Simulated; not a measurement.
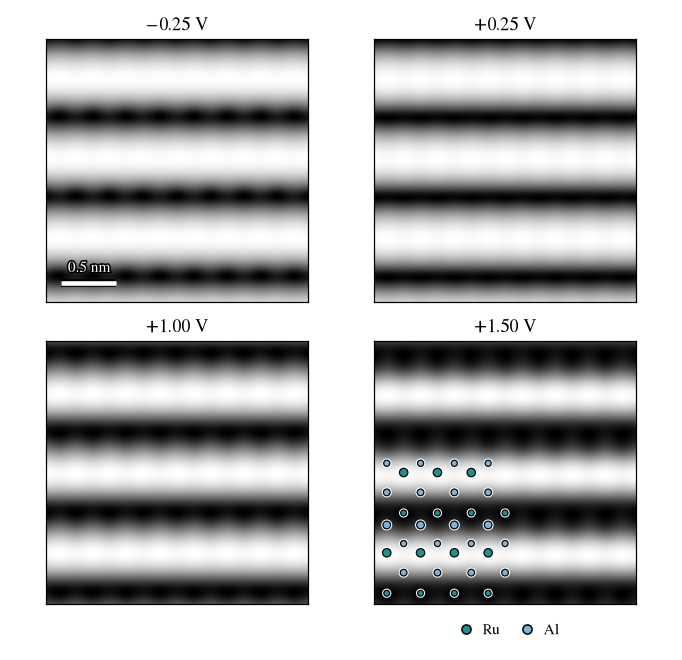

Constant-current images of Al3Ru2(101) (I4/mmm bulk, the cell from a database of computed structures, not from a measurement, 12 atomic planes (those closer than 0.6 Å count as one), 11 Å, Ru-terminated) at 4 sample biases, each on its own colour scale; the last has the atoms seen from above drawn over one corner (deeper ones smaller).

Model: Tersoff–Hamann, s-wave tip, no tip–sample forces. Bias windows are sharp sums over the levels of the k mesh.

Computed with DFT PBE, scalar-relativistic, plane waves, PAW. Cutoff 420 eV, 19 × 8 k-points, Gaussian smearing 0.1 eV, dipole correction. The slab is a cut without reconstruction beyond its cell, at the source's lattice constants, with its lower half held fixed and the rest relaxed. No spin polarisation. The run couldn't confirm all of its levels under its output density. The run warns that the functional's potential is rough in the thin density of the vacuum, where the tip is; weak contrasts and barriers may feel it.

Input

```yaml
crystal:
  lattice:
    - [3.07780175, 0.0, 0.0]
    - [-1.53890088, 7.30699134, 0.0]
    - [0.0, 0.0, 28.3980092138]
  atoms:
    - { symbol: Ru, position: [0.4210048257, 0.84200965, 0.2993167562] }
    - { symbol: Al, position: [0.2295738254, 0.45914765, 0.3205402425] }
    - { symbol: Al, position: [0.0443551551, 0.08871031, 0.3410749803] }
    - { symbol: Al, position: [0.8591364856, 0.7182729701, 0.3616097285] }
    - { symbol: Ru, position: [0.6677054853, 0.3354109701, 0.3828332148] }
    - { symbol: Ru, position: [0.4653599808, 0.93071996, 0.4052667624] }
    - { symbol: Al, position: [0.2739289804, 0.54785796, 0.4264902487] }
    - { symbol: Al, position: [0.0887103101, 0.17742062, 0.4470249969] }
    - { symbol: Al, position: [0.9034916457, 0.8069832901, 0.4675597348] }
    - { symbol: Ru, position: [0.7120606404, 0.4241212801, 0.488783221] }
    - { symbol: Ru, position: [0.5108556114, 0.02159556, 0.51229471] }
    - { symbol: Al, position: [0.3193216408, 0.6386272521, 0.5326070506] }
    - { symbol: Al, position: [0.1318777932, 0.2637080069, 0.5555164027] }
    - { symbol: Al, position: [0.948002898, 0.8961238109, 0.5748477731] }
    - { symbol: Ru, position: [0.7541300849, 0.5082355724, 0.5942374683] }
    - { symbol: Ru, position: [0.5504091327, 0.1010459835, 0.6241509189] }
    - { symbol: Al, position: [0.3601186711, 0.7201803195, 0.637984481] }
    - { symbol: Al, position: [0.1788239717, 0.3575613486, 0.6583559933] }
    - { symbol: Al, position: [0.9755239845, 0.951593839, 0.6842469652] }
    - { symbol: Ru, position: [0.8028018287, 0.6051769214, 0.6984002062] }
basis:
  ecutwfc: 420.0
  fft_grid_basis: typed
kpoints:
  mp_grid: { grid: [19, 8, 1] }
hamiltonian:
  xc: pbe
  pseudopotentials: { kind: paw }
scf:
  occupations: { method: gaussian, width: 0.1 }
output:
  forces: true
  eigenvalues: true
  band_densities:
    - { e_range: [-2.0, -1.0] }
    - { e_range: [-1.0, -0.5] }
    - { e_range: [-0.5, -0.25] }
    - { e_range: [-0.25, 0.0] }
    - { e_range: [0.0, 0.25] }
    - { e_range: [0.25, 0.5] }
    - { e_range: [0.5, 1.0] }
    - { e_range: [1.0, 1.5] }
  band_residual_tolerance: 1.0e-05
  write_potential: true
  elf: true
  write_density: true
  volumetric_format: npy
efield:
  axis: 3
  dipole_correction: true
  ramp_width: 0.04
checkpoint:
  read: start.run
  write: ck
  compress: false
  write_wavefunctions: false
  write_every: 100000
```

Run with:

```sh
dft run input.yaml --threads 2 --pin off --max-ram 4423MiB --backend cpu --events-out ev --progress --plain --runs-dir out
```

This step took 20 min on 2 threads of Arm Neoverse N1, with other jobs on the host, peak memory 3.2 GiB; the relaxation before it isn't counted.

Question: How do the images change with bias?

Answer:
| bias | set point (e/Å³) | corrugation | brightest over |
| --- | --- | --- | --- |
| −0.25 V | 2.9 × 10⁻⁶ | 1.2 Å | points 1.2 Å to the side of the top Ru atoms and sites above the Al atoms 1.7 Å below the top plane |
| +0.25 V | 6.0 × 10⁻⁶ | 1.2 Å | points 1.2 Å to the side of the top Ru atoms and sites above the Al atoms 1.7 Å below the top plane |
| +1.00 V | 5.6 × 10⁻⁵ | 72 pm | top Ru atoms |
| +1.50 V | 8.1 × 10⁻⁵ | 61 pm | top Ru atoms |

The slab has states at the Fermi level, so this model gives a current down to small biases. Its work function (top face) is 3.99 eV.
